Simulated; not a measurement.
# Relaxation around a K vacancy in KS

A K vacancy in KS, a crystal with space group P6̄2m: neutral, in a supercell of 23 atoms whose total spin moment was set to 1 μB. The atoms were relaxed with PBEsol.

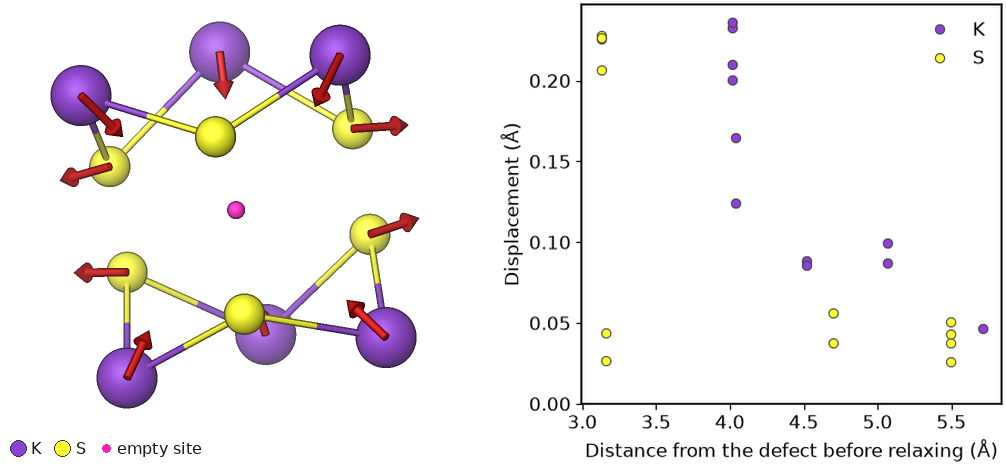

Left: the surroundings of the defect before relaxing, with arrows 6 times as long as the displacements. Right: how far each atom moves.

The nearest neighbours of the empty site are six S. Their distance from it grows from 3.14 to 3.28 Å on average. The largest displacement is 0.24 Å; beyond 4.2 Å, half the shortest distance between a defect and its periodic image, no atom moves by more than 0.10 Å.

Cost of the run (relaxation of atoms, PBEsol, spin-polarised, K11S12, 23 atoms, k-mesh 1×1×1, cutoff 420 eV): 70 s of wall time on 2 threads of Arm Neoverse V2, shared host.
